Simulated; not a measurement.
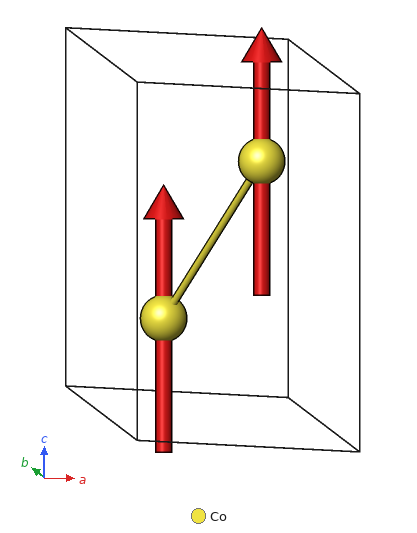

This ball-and-stick model is shown slightly off an axis. The simulation cell is drawn as a box. Arrows are the site magnetic moments above 0.25 μB; longer means larger, and red and blue are up and down (without spin-orbit coupling the axis itself is arbitrary).

This is the state reached for Co. The calculation used DFT, r2SCAN50, plane waves (500 eV) with PAW, scalar-relativistic, with k-points on an 8×8×4 grid, Fermi-Dirac smearing of 0.1 eV, collinear spins.

> Name the magnetic order and give the moments.

Ferromagnetic (within this cell). Site moments: 2 Co +2.3 μB. The net spin moment of the whole cell is 4.3 μB, including what lies between the atoms and on sites without an arrow.

Its origin is a structure as deposited in the Crystallography Open Database. Earlier steps of the study may have refined or changed the cell and positions. It went into a calculation with the program.

Run time: the run behind this (2 atoms in its input) took 52 s of wall time on 4 threads (processor not recorded). The program was a development build.
